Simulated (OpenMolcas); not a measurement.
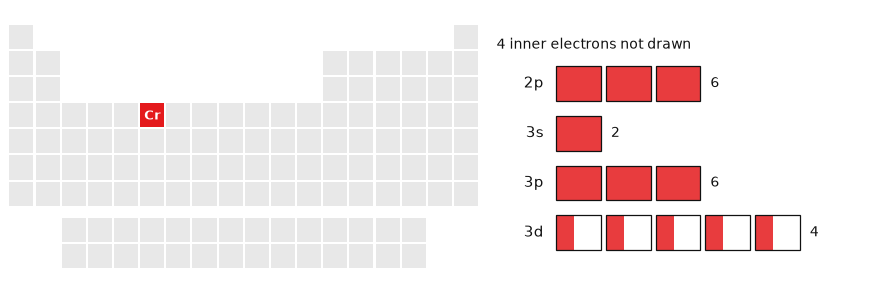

*Left, the place of chromium in the periodic table; right, the outer shells of the leading configuration of the lowest level: a box for each of the 2l + 1 orbitals, shaded by the share of the shell that is filled, with the electron count at the right.*

Run report: Cr²⁺, multiconfigurational calculation (part 1 of 2)

- system: Cr²⁺, among 6 point charges of −2 e at 2.12 Å, tetragonal octahedron (D4h), axial distortion 1.14, whose field is part of the energies.
- method: state-averaged CASSCF, active space 4 electrons in the shell 3d, basis ANO-RCC-VDZP, DKH2 scalar Hamiltonian, spin-orbit coupling by RASSI with atomic mean-field integrals (OpenMolcas)

### The input
```
&GATEWAY
Coord
1

Cr 0.0 0.0 0.0
Basis=ANO-RCC-VDZP
Group=XYZ
NoMove
AngMom=0.0 0.0 0.0
AMFI
XField
3 Angstrom 0
2.120000 0.000000 0.000000 -2.000000
0.000000 2.120000 0.000000 -2.000000
0.000000 0.000000 2.416800 -2.000000
&SEWARD
&RASSCF
FileOrb=start.orb
Symmetry=1
Spin=5
nActEl=4 0 0
Inactive=3 6
Ras2=5 0
CIRoot=5 5 1
SDav=5
CIMx=300
Iter=120 100
PrWF=0.3
OrbListing=Nothing
MaxOrb=0
>>> COPY $Project.JobIph JOB001
&RASSCF
FileOrb=start.orb
Symmetry=1
Spin=3
nActEl=4 0 0
Inactive=3 6
Ras2=5 0
CIRoot=45 45 1
SDav=45
CIMx=300
Iter=120 100
PrWF=0.3
OrbListing=Nothing
MaxOrb=0
>>> COPY $Project.JobIph JOB002
&RASSCF
FileOrb=start.orb
Symmetry=1
Spin=1
nActEl=4 0 0
Inactive=3 6
Ras2=5 0
CIRoot=50 50 1
SDav=50
CIMx=300
Iter=120 100
PrWF=0.3
OrbListing=Nothing
MaxOrb=0
>>> COPY $Project.JobIph JOB003
&RASSI
NrOfJobIphs=3 5 45 50
1 2 3 4 5
1 2 3 4 5 6 7 8 9 10 11 12 13 14 15 16 17 18 19 20 21 22 23 24 25 26 27
28 29 30 31 32 33 34 35 36 37 38 39 40 41 42 43 44 45
1 2 3 4 5 6 7 8 9 10 11 12 13 14 15 16 17 18 19 20 21 22 23 24 25 26 27
28 29 30 31 32 33 34 35 36 37 38 39 40 41 42 43 44 45 46 47 48 49 50
IphNames
JOB001
JOB002
JOB003
EJob
SpinOrbit
DIPRint=1.0
SOCoupling=1000.0
Subsets=2
Property=9
'ANGMOM' 1 'ANGMOM' 2 'ANGMOM' 3 'MLTPL  1' 1 'MLTPL  1' 2 'MLTPL  1' 3
'AMFI' 1 'AMFI' 2 'AMFI' 3
SOProperty=3
'ANGMOM' 1 'ANGMOM' 2 'ANGMOM' 3
```

The file start.orb holds starting orbitals from an earlier step. A driver script formed the levels outside the program, from RASSI's spin-orbit matrix and the active-space energies, averaged over the components of each term or state.

### Output (extracts)
```
--- SEWARD ---
Basis set label: CR.ANO-RCC...5S4P2D1F.

      Electronic valence basis set:
      ------------------
      Associated Effective Charge  24.000000 au
      Associated Actual Charge     24.000000 au
      Nuclear Model: Point charge

      Shell  nPrim  nBasis  Cartesian Spherical Contaminant
         s      21       5        X
         p      15       4        X
         d      10       2                 X
         f       6       1                 X
                  Relativistic Douglas-Kroll-Hess integrals:
                    - DKH order of Hamiltonian: 2
                    - DKH order of Properties : 0
                  Atomic mean-field integrals
--- RASSCF ---
Wave function specifications:
      -----------------------------

      Number of closed shell electrons          18
      Number of electrons in active shells       4
      Max number of holes in RAS1 space          0
      Max nr of electrons in RAS3 space          0
      Number of inactive orbitals                9
      Number of active orbitals                  5
      Number of secondary orbitals              20
      Spin quantum number                      2.0
      State symmetry                             1
Orbital specifications:
      -----------------------

      Symmetry species                           1   2
                                                ag  au
      Frozen orbitals                            0   0
      Inactive orbitals                          3   6
      Active orbitals                            5   0
      RAS1 orbitals                              0   0
      RAS2 orbitals                              5   0
      RAS3 orbitals                              0   0
      Secondary orbitals                         7  13
      Deleted orbitals                           0   0
      Number of basis functions                 15  19
      Number of CSFs                             5
      Number of root(s) required                 5
      Iter CI   SX   CI       RASSCF       Energy    max ROT     max BLB   max BLB  Level Ln srch  Step   QN
          iter iter root      energy       change     param      element    value   shift minimum  type update
 Nr of preliminary CI iterations:   1
      Total energies have been shifted. Add                -1000.00 au
        1   1    7    0   -54.54137185    0.00E+00  -1.30E-01*   8  15 1  1.74E-01*  0.36   0.00    SX    NO
        2   1    7    0   -54.60092927   -5.96E-02*  3.25E-02    6  12 2  1.40E-01*  0.53   0.00    SX    NO
        3   1    7    0   -54.61016560   -9.24E-03* -1.81E-02    5  11 2 -3.26E-02*  0.46   0.00    SX    NO
        4   1    7    0   -54.61141420   -1.25E-03* -8.95E-03    6  12 2  1.82E-02*  0.49   0.00    SX    NO
        5   1    6    0   -54.61163390   -2.20E-04*  3.76E-03    5  11 2 -5.81E-03*  0.48   0.79    QN   YES
        6   1    6    0   -54.61167842   -4.45E-05*  4.86E-03    6   9 1 -1.28E-03*  0.48   1.38    QN   YES
        7   1    5    0   -54.61168875   -1.03E-05* -2.26E-03    6   9 1 -4.52E-04*  0.48   1.31    QN   YES
        8   1    5    0   -54.61169020   -1.44E-06*  4.17E-04    6  13 1 -2.21E-04*  0.48   1.20    QN   YES
        9   1    4    0   -54.61169032   -1.19E-07*  6.08E-05    8  15 1 -6.13E-05   0.48   1.21    QN   YES
       10   1    3    0   -54.61169033   -8.75E-09  -1.36E-05    7  14 1  8.76E-06   0.48   1.14    QN   YES
      Convergence after 10 iterations
       11   1    3    0   -54.61169033   -3.45E-10  -1.36E-05    7  14 1  2.16E-06   0.48   1.14    QN   YES
      Natural orbitals and occupation numbers for root  1
      sym 1:   1.000000   1.000000   1.000000   1.000000  -0.000000
      Natural orbitals and occupation numbers for root  2
      sym 1:   1.000000   1.000000   0.000000   1.000000   1.000000
      Natural orbitals and occupation numbers for root  3
      sym 1:   0.000000   1.000000   1.000000   1.000000   1.000000
::    RASSCF root number  1 Total energy:  -1054.63663096
::    RASSCF root number  2 Total energy:  -1054.61273525
::    RASSCF root number  3 Total energy:  -1054.61184868
::    RASSCF root number  4 Total energy:  -1054.59861837
::    RASSCF root number  5 Total energy:  -1054.59861837
--- RASSCF ---
Wave function specifications:
      -----------------------------

      Number of closed shell electrons          18
      Number of electrons in active shells       4
      Max number of holes in RAS1 space          0
      Max nr of electrons in RAS3 space          0
      Number of inactive orbitals                9
      Number of active orbitals                  5
      Number of secondary orbitals              20
      Spin quantum number                      1.0
      State symmetry                             1
Orbital specifications:
      -----------------------

      Symmetry species                           1   2
                                                ag  au
      Frozen orbitals                            0   0
      Inactive orbitals                          3   6
      Active orbitals                            5   0
      RAS1 orbitals                              0   0
      RAS2 orbitals                              5   0
      RAS3 orbitals                              0   0
      Secondary orbitals                         7  13
      Deleted orbitals                           0   0
      Number of basis functions                 15  19
      Number of CSFs                            45
      Number of root(s) required                45
      Iter CI   SX   CI       RASSCF       Energy    max ROT     max BLB   max BLB  Level Ln srch  Step   QN
          iter iter root      energy       change     param      element    value   shift minimum  type update
 Nr of preliminary CI iterations:   1
      Total energies have been shifted. Add                -1000.00 au
        1   1    6    0   -54.47616949    0.00E+00   1.53E-02    8  15 1 -2.01E-02*  0.47   0.00    SX    NO
        2   1    6    0   -54.47741071   -1.24E-03* -2.33E-03    4  12 2 -1.86E-02*  0.44   0.00    SX    NO
        3   1    6    0   -54.47757401   -1.63E-04*  2.35E-03    8  15 1 -2.60E-03*  0.45   0.00    SX    NO
        4   1    6    0   -54.47760060   -2.66E-05* -1.15E-03    6  10 2 -2.69E-03*  0.45   0.00    SX    NO
        5   1    6    0   -54.47760618   -5.58E-06*  1.06E-03    4  12 2  5.60E-04*  0.45   0.92    QN   YES
        6   1    5    0   -54.47760794   -1.77E-06*  9.18E-04    4  12 2  2.69E-04*  0.45   1.87    LS   YES
        7   1    5    0   -54.47760843   -4.86E-07* -3.50E-04    8  15 1  1.67E-04*  0.45   1.00    QN   YES
        8   1    5    0   -54.47760860   -1.73E-07* -2.04E-04    4   9 2 -8.03E-05   0.45   1.58    LS   YES
        9   1    4    0   -54.47760863   -2.71E-08* -1.20E-05    4  12 2  1.00E-04*  0.45   1.00    QN   YES
       10   1    3    0   -54.47760864   -6.66E-09   1.99E-06    4   9 2 -1.06E-05   0.45   1.13    QN   YES
      Convergence after 10 iterations
       11   1    3    0   -54.47760864   -1.01E-10   1.99E-06    6  10 2 -6.66E-07   0.45   1.13    QN   YES
      Natural orbitals and occupation numbers for root  1
      sym 1:   0.054838   1.004858   0.987336   1.821439   0.131529
      Natural orbitals and occupation numbers for root  2
      sym 1:   0.054838   0.131529   1.821439   0.987336   1.004858
      Natural orbitals and occupation numbers for root  3
      sym 1:   0.026147   0.520300   1.457597   0.997978   0.997978
::    RASSCF root number  1 Total energy:  -1054.55393591
::    RASSCF root number  2 Total energy:  -1054.55393591
::    RASSCF root number  3 Total energy:  -1054.54793802
::    RASSCF root number  4 Total energy:  -1054.54351534
::    RASSCF root number  5 Total energy:  -1054.53576478
::    RASSCF root number  6 Total energy:  -1054.53443090
::    RASSCF root number  7 Total energy:  -1054.53284728
::    RASSCF root number  8 Total energy:  -1054.53284728
::    RASSCF root number  9 Total energy:  -1054.53016018
::    RASSCF root number 10 Total energy:  -1054.53016018
::    RASSCF root number 11 Total energy:  -1054.52670403
::    RASSCF root number 12 Total energy:  -1054.52423765
::    RASSCF root number 13 Total energy:  -1054.51865645
::    RASSCF root number 14 Total energy:  -1054.51580263
::    RASSCF root number 15 Total energy:  -1054.51366008
::    RASSCF root number 16 Total energy:  -1054.51340470
::    RASSCF root number 17 Total energy:  -1054.51340470
::    RASSCF root number 18 Total energy:  -1054.50622961
::    RASSCF root number 19 Total energy:  -1054.50594450
::    RASSCF root number 20 Total energy:  -1054.50594450
::    RASSCF root number 21 Total energy:  -1054.50445277
::    RASSCF root number 22 Total energy:  -1054.50445277
::    RASSCF root number 23 Total energy:  -1054.50201285
::    RASSCF root number 24 Total energy:  -1054.49452568
::    RASSCF root number 25 Total energy:  -1054.49110307
::    RASSCF root number 26 Total energy:  -1054.49110307
::    RASSCF root number 27 Total energy:  -1054.48842131
::    RASSCF root number 28 Total energy:  -1054.48604187
::    RASSCF root number 29 Total energy:  -1054.47832718
::    RASSCF root number 30 Total energy:  -1054.47832718
--- RASSCF ---
Wave function specifications:
      -----------------------------

      Number of closed shell electrons          18
      Number of electrons in active shells       4
      Max number of holes in RAS1 space          0
      Max nr of electrons in RAS3 space          0
      Number of inactive orbitals                9
      Number of active orbitals                  5
      Number of secondary orbitals              20
      Spin quantum number                      0.0
      State symmetry                             1
Orbital specifications:
      -----------------------

      Symmetry species                           1   2
                                                ag  au
      Frozen orbitals                            0   0
      Inactive orbitals                          3   6
      Active orbitals                            5   0
      RAS1 orbitals                              0   0
      RAS2 orbitals                              5   0
      RAS3 orbitals                              0   0
      Secondary orbitals                         7  13
      Deleted orbitals                           0   0
      Number of basis functions                 15  19
      Number of CSFs                            50
      Number of root(s) required                50
      Iter CI   SX   CI       RASSCF       Energy    max ROT     max BLB   max BLB  Level Ln srch  Step   QN
          iter iter root      energy       change     param      element    value   shift minimum  type update
 Nr of preliminary CI iterations:   1
      Total energies have been shifted. Add                -1000.00 au
        1   1    5    0   -54.41128317    0.00E+00   5.95E-03    4  15 1  7.78E-03*  0.44   0.00    SX    NO
        2   1    6    0   -54.41158505   -3.02E-04*  1.32E-03    4  12 2 -9.41E-03*  0.43   0.00    SX    NO
        3   1    6    0   -54.41162753   -4.25E-05*  1.37E-03    5  10 2  1.34E-03*  0.43   0.00    SX    NO
        4   1    6    0   -54.41163551   -7.99E-06*  7.07E-04    4  12 2 -1.46E-03*  0.43   0.00    SX    NO
        5   1    5    0   -54.41163756   -2.04E-06* -7.29E-04    4  12 2  3.61E-04*  0.43   0.96    QN   YES
        6   1    5    0   -54.41163837   -8.13E-07* -7.83E-04    4  12 2  2.19E-04*  0.43   2.08    LS   YES
        7   1    5    0   -54.41163867   -3.00E-07*  1.44E-04    4   9 2 -8.94E-05   0.43   1.00    QN   YES
        8   1    4    0   -54.41163873   -5.51E-08*  6.39E-05    3  10 1  5.12E-05   0.43   1.52    QN   YES
        9   1    3    0   -54.41163873   -8.40E-09   5.98E-07    4   9 2 -3.05E-06   0.43   1.01    QN   YES
      Convergence after  9 iterations
       10   1    3    0   -54.41163873   -5.91E-12   5.98E-07    4   9 2 -4.85E-07   0.43   1.01    QN   YES
      Natural orbitals and occupation numbers for root  1
      sym 1:   0.083208   0.184270   1.743419   1.001447   0.987656
      Natural orbitals and occupation numbers for root  2
      sym 1:   0.083208   0.184270   1.743419   1.001447   0.987656
      Natural orbitals and occupation numbers for root  3
      sym 1:   0.150171   0.249092   0.645957   1.477390   1.477390
::    RASSCF root number  1 Total energy:  -1054.51115780
::    RASSCF root number  2 Total energy:  -1054.51115780
::    RASSCF root number  3 Total energy:  -1054.51094715
::    RASSCF root number  4 Total energy:  -1054.50562410
::    RASSCF root number  5 Total energy:  -1054.50157351
::    RASSCF root number  6 Total energy:  -1054.49435963
::    RASSCF root number  7 Total energy:  -1054.49432111
::    RASSCF root number  8 Total energy:  -1054.49432111
::    RASSCF root number  9 Total energy:  -1054.48952554
::    RASSCF root number 10 Total energy:  -1054.48763644
::    RASSCF root number 11 Total energy:  -1054.48560099
::    RASSCF root number 12 Total energy:  -1054.48560099
::    RASSCF root number 13 Total energy:  -1054.48467511
::    RASSCF root number 14 Total energy:  -1054.47457077
::    RASSCF root number 15 Total energy:  -1054.47285934
::    RASSCF root number 16 Total energy:  -1054.46863607
::    RASSCF root number 17 Total energy:  -1054.46863607
::    RASSCF root number 18 Total energy:  -1054.46713325
::    RASSCF root number 19 Total energy:  -1054.46587474
::    RASSCF root number 20 Total energy:  -1054.45188901
::    RASSCF root number 21 Total energy:  -1054.44986424
::    RASSCF root number 22 Total energy:  -1054.44729902
::    RASSCF root number 23 Total energy:  -1054.44729902
::    RASSCF root number 24 Total energy:  -1054.44399260
::    RASSCF root number 25 Total energy:  -1054.43427067
::    RASSCF root number 26 Total energy:  -1054.43309896
::    RASSCF root number 27 Total energy:  -1054.43309896
::    RASSCF root number 28 Total energy:  -1054.42417713
::    RASSCF root number 29 Total energy:  -1054.42407761
::    RASSCF root number 30 Total energy:  -1054.42376164
```

(Continued in part 2.) Outcome of the run: converged.

The OpenMolcas run behind this took 19 s (wall time) on one thread (processor not recorded).
